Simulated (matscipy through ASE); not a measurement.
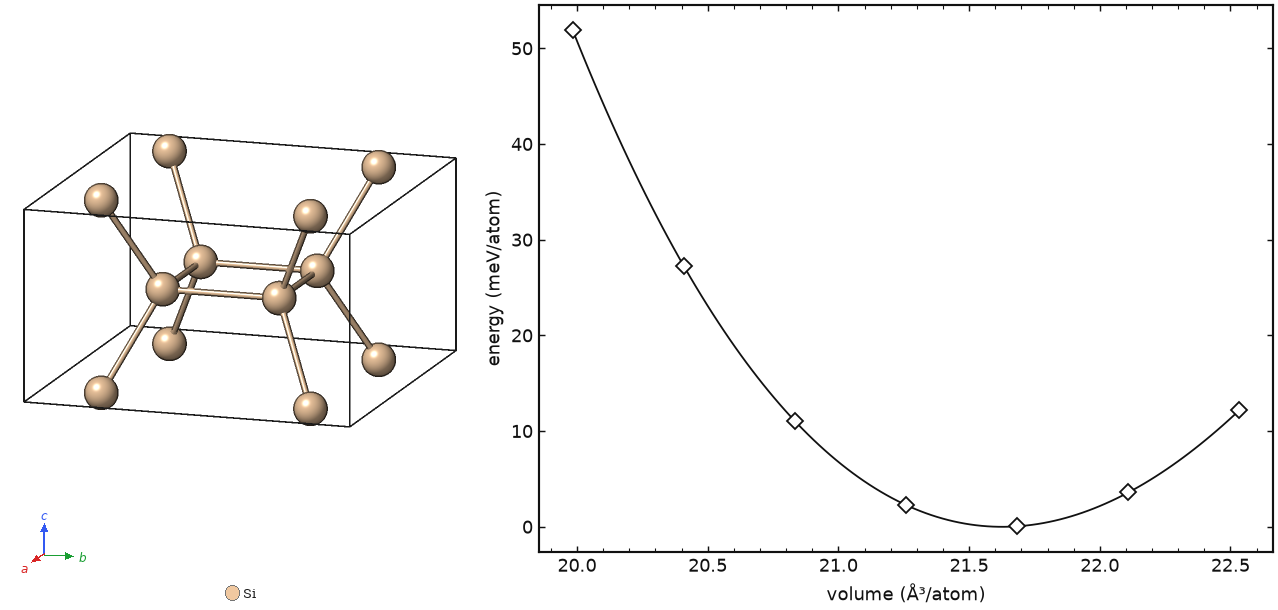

The plot gives the computed energy against volume for Si, space group I4/mmm (No. 139). The conventional cell is drawn beside the plot.

Starting cell:
```xyz
4
Lattice="-3.3254 3.3254 1.9224 3.3254 -3.3254 1.9224 3.3254 3.3254 -1.9224" Properties=species:S:1:pos:R:3 pbc="T T T"
Si   -2.1363    2.1363    1.9224
Si    2.1363   -2.1363    1.9224
Si    2.1363    2.1363    1.9224
Si    1.1892    1.1892    0.0000
```

Calculation (matscipy through ASE ASE 3.29.0, matscipy 1.3.0): interatomic potential or force field; energies at scaled volumes of the given cell, shape and fractions fixed unless a setting frees them, counted from the fit's minimum, third-order Birch-Murnaghan fit.

- method: Stillinger-Weber
- potentials: Stillinger_Weber_PRB_31_5262_Si

Q: How stiff is the solid, and where is its volume at rest?

A: A third-order Birch–Murnaghan fit gives V0 = 21.63 Å³/atom, B0 = 112 GPa and B′ = 5.5.

Limits of the calculation: shape and atomic fractions are frozen while scaling, which makes layered, chain and framework solids too stiff.

Cost: the run behind this took 0.69 s of wall time on one thread of Arm Neoverse V2. The host was shared with other jobs.
